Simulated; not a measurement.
# In2S3 (Imm2): the gap up the ladder of methods, part 2 of 2

Aim: the gap of In2S3 (Imm2) at several levels of theory on one structure, with the time that each takes.

Density functionals, hybrids and G0W0, plane waves, PAW. Known limits of the many-body steps: finite bands, screening cutoff and k mesh; no spin-orbit coupling in G0W0; d shells not analysed.

So far. Step 3 (LDA+SOC on the 8×8×8 mesh): Over mesh and listed points the gap is 0.622 eV, from k = (0.500, -0.500, 0.500) to k = Γ. The least direct gap found is 0.692 eV, at k = Γ. LDA+SOC against LDA: 0.622 − 0.620 = +0.002 eV, with the same mesh, set of files (read in its fully relativistic form for the spin-orbit run) and cutoff, and both edges at the same k points.

## Step 5: G0W0@LDA, 6×6×6 mesh, 1060 empty bands, screening to 230 eV, PAW set soft_1 files

G0W0 replaces the xc potential by a self-energy built once from the orbitals of the start. Levels are corrected in the window of bands that the input names, at points of the mesh.

This step: G0W0 on LDA, plane waves, PAW; PAW set soft_1.

input.yaml reads:

```yaml
crystal:
  lattice:
    - [-1.984383, 6.04316297, 2.79250246]
    - [1.984383, -6.04316297, 2.79250246]
    - [1.984383, 6.04316297, -2.79250246]
  atoms:
    - { symbol: In, position: [0.8347406, 0.99162093, 0.84311967] }
    - { symbol: In, position: [0.14850126, 0.99162093, 0.15688033] }
    - { symbol: S, position: [0.10597994, 0.76854349, 0.33743646] }
    - { symbol: S, position: [0.43110704, 0.76854349, 0.66256354] }
    - { symbol: S, position: [0.72967216, 0.72967216, 0.0] }
kpoints:
  mp_grid: { grid: [6, 6, 6] }
hamiltonian:
  xc: lda
  pseudopotentials: { kind: paw, paw: { folder: soft_1 }, xc_functional: pbe }
scf:
  occupations: { method: fixed }
gw:
  n_empty_bands: 1060
  ecut_chi: 230.0
  qp_bands: [v2, c2]
  qp_kpoints: band_edges
  screening: { model: contour_deformation }
```

Started as:

```sh
$ dft run input.yaml --threads 2 --pin off --max-ram 73728MiB --backend cuda --events-out ev --progress --plain --runs-dir out --devices 1 --max-vram 13GiB
```

Numbers of over 12 decimals in the logs are rounded to 6 here.

Output:

```text
GPUs: using 1 of 1 available (devices: 1).
[...]
GPU FFT provider: cuFFT
GPU libraries: cuBLAS 13.8.2, cuFFT 12.4.0, cuSOLVER 12.3.4
Crystal: 5 atoms, lattice volume = 133.950 Å³
Basis set: ecut = 420 eV, 2627 PW (Γ)
Bands: 27, of which v1, the nominal top of the filled ones, is band 22 counted from 1 (21 counted from 0)
Symmetry: 4 space group operations
[...]
k-points: 46 of 216 (time reversal used)
[...]
3    24      7.5493    -9.4727    -4.2518   -14.2294  0.7639     8.0661     8.0541  root
[...]
45    21      3.4051   -18.6442     1.6949   -16.2087  0.7353     2.6777     2.6645  root
    45    22      5.0325   -18.4810     2.1667   -15.4578  0.7169     4.1774     4.1759  root
    45    23      6.9458   -10.6003    -4.0895   -15.1227  0.7571     7.3861     7.3787  root
    45    24      7.2828    -7.0582    -3.9859   -11.4543  0.7837     7.6993     7.6930  root
[key lines of the parts left out:]
SCF converged after 9 iterations
Free energy (F): -13525.488430 eV
Fermi energy:    5.032528 eV
```

Wall time 22 min (1 × NVIDIA H100 80GB HBM3 (shared by 6 runs) with 2 threads of AMD EPYC 7R13 (Zen 3), shared host); peak memory 13 GiB.

Numbers from this step:

```
bands summed                                    : 1082
RPA ε∞ on this mesh (eigenvalues)               : 5.857, 6.132, 7.145
plane waves in the screening matrix             : 1053
G0W0 gap over the corrected points              : 1.809 eV
k of the valence top                            : -0.5, -0.5, -0.5
k of the conduction bottom                      : 0, 0, 0
starting gap on the mesh                        : 0.6197 eV
Z at the valence top                            : 0.7169
Z at the conduction bottom                      : 0.7722
least direct G0W0 gap over the corrected points : 1.867 eV
```

Over 28 of 46 irreducible mesh points the G0W0 gap is 1.809 eV, from k = (-0.500, -0.500, -0.500) to k = Γ. The LDA gap of this run on the mesh is 0.620 eV. The two states that bound the G0W0 gap lie that far apart at the start, so the correction of the gap is 1.809 − 0.620 = +1.189 eV.

## Step 6: All levels together

Each gap is the least one over the points named; times are wall times on shared hosts, not benchmarks. A G0W0 time includes the run's own self-consistent start. Runs with listed points see these and the mesh alone, so an edge that moves elsewhere is missed. Rows marked * are further runs, not shown as steps, whose inputs differ from the G0W0 step on the same start in the columns given; solver thresholds can differ too. Rows marked ? have an edge level that the program doubts. Symmetry makes (0.500, -0.500, 0.500) and (-0.500, -0.500, -0.500) one point.

```csv
level,mesh,"files, cutoff","bands summed, screening",points,gap (eV),valence top,conduction bottom,least direct gap (eV),time
LDA,8×8×8,"soft_1 PAW, 420 eV",-,mesh and path,0.620,"(0.500, -0.500, 0.500)",Γ,0.690,13 s
LDA+SOC,8×8×8,"soft_1 PAW, 420 eV",-,mesh and listed points,0.622,"(0.500, -0.500, 0.500)",Γ,0.692,21 s
HSE06,4×4×4,"soft_1 PAW, 420 eV",-,mesh and listed points,1.856,"(0.500, -0.500, 0.500)",Γ,1.919,37 s
G0W0@LDA*,6×6×6,"soft_1 PAW, 420 eV","196, 69 eV",28 of 46 irreducible mesh points,1.757,"(-0.500, -0.500, -0.500)",Γ,1.818,2 min
G0W0@LDA*?,6×6×6,"soft_1 PAW, 420 eV","515, 138 eV",28 of 46 irreducible mesh points,1.737,"(-0.500, -0.500, -0.500)",Γ,1.800,7.5 min
G0W0@LDA,6×6×6,"soft_1 PAW, 420 eV","1082, 230 eV",28 of 46 irreducible mesh points,1.809,"(-0.500, -0.500, -0.500)",Γ,1.867,22 min
G0W0@LDA*?,4×4×4,"soft_1 PAW, 420 eV","515, 138 eV",10 of 18 irreducible mesh points,1.666,"(-0.500, -0.500, -0.500)",Γ,1.730,36 s
```

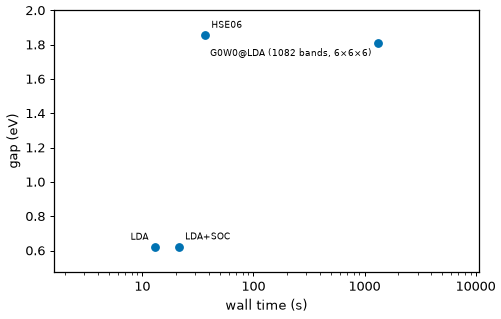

Gap against wall time for the runs shown as steps.

## Step 7: What came out

| Property | Result |
| --- | --- |
| LDA, over mesh and path | 0.620 eV |
| LDA+SOC, over mesh and listed points | 0.622 eV |
| HSE06, over mesh and listed points | 1.856 eV |
| G0W0@LDA (1082 bands, 6×6×6), over 28 of 46 irreducible mesh points | 1.809 eV |
| known limits | finite bands, screening cutoff and k mesh; no spin-orbit coupling in G0W0; d shells not analysed |

In words: The rows run from 0.620 eV (LDA) to 1.856 eV (HSE06). They differ in mesh, bands and screening cutoff of G0W0 and the points over which the gap was sought as well as in level, so only pairs that share these are like for like. LDA+SOC against LDA: 0.622 − 0.620 = +0.002 eV, with the same mesh, set of files (read in its fully relativistic form for the spin-orbit run) and cutoff, and both edges at the same k points. The spin-orbit run sees mesh and listed points alone, so its gap is an upper bound: the coupling can move an edge off these points, the more so as this crystal has no centre of inversion, and the change over the zone, its sign included where it is small, is not known. G0W0@LDA (1082 bands, 6×6×6) moves the gap of its own start on the mesh by 1.809 − 0.620 = +1.189 eV, between the same two levels. Both edges that LDA shows over mesh and path lie at k points where levels were corrected. Levels at other points were not corrected, so a lower G0W0 gap elsewhere in the zone is not ruled out. What spin-orbit coupling does to the G0W0 levels was not computed, so no sum with the G0W0 gap is formed. For G0W0@LDA: from 196 bands and 69 eV to 1082 bands and 230 eV the gap moves by 1.809 − 1.757 = +0.052 eV (rung by rung 1.757, 1.737, 1.809 eV); bands and screening cutoff rise together, so their parts are not told apart. An edge row is in doubt in the run with 515 bands, so no limit is drawn and it is not known. With the 4×4×4 mesh in place of the 6×6×6 mesh and all else as in the G0W0@LDA row with 515 bands, the gap differs by 1.666 − 1.737 = −0.071 eV, and that of the start by 0.618 − 0.620 = −0.002 eV. The program doubts an edge level of G0W0@LDA with 515 bands (4×4×4, soft_1 PAW). The program doubts an edge level of G0W0@LDA with 515 bands (6×6×6, soft_1 PAW). The G0W0 runs are scalar-relativistic. One-shot GW is known to converge slowly in bands for compounds with shallow d shells. The cell holds In; the filling of the d shell and its place against the gap were not analysed here. G0W0 is shown with one set of atomic data (soft_1 PAW), so the error from the files is not known here. Failed or unusable runs of this series, left out of the table: G0W0@HSE06 (6×6×6 mesh, soft_1 PAW files, 420 eV, 493 empty bands) reached its time limit after 7.2 min.

[Paths, hosts, dates, memory and timing lines, banners, echoed tables and standing remarks are left out of the program output.]

[Logs are printed without paths, hosts, clocks, repeated set-up lines and the standing remarks that a program may print on its own settings, such as how far it seeks lower states.]

[Runs of the session that timed out or met a known fault of the program may be left out.]

[Cells called generated may have been cut or substituted from an entry of the Crystallography Open Database or the Materials Project.]

[Hosts, paths, dates, database ids (printed as entryN), source tags and the programs' standing remarks are cut or masked in the printed files.]

[Where an RPA ε∞ is given, it is that of the G0W0 mesh and is not shown converged in it. Names of k-points follow the symmetry that the program found, which can be lower than the space group named. Band edges on a path are those of the sampled points; other points can move an edge, and change direct to indirect where valleys lie close.]

[Hybrid gaps are those of their k-mesh and are not shown converged in it.]
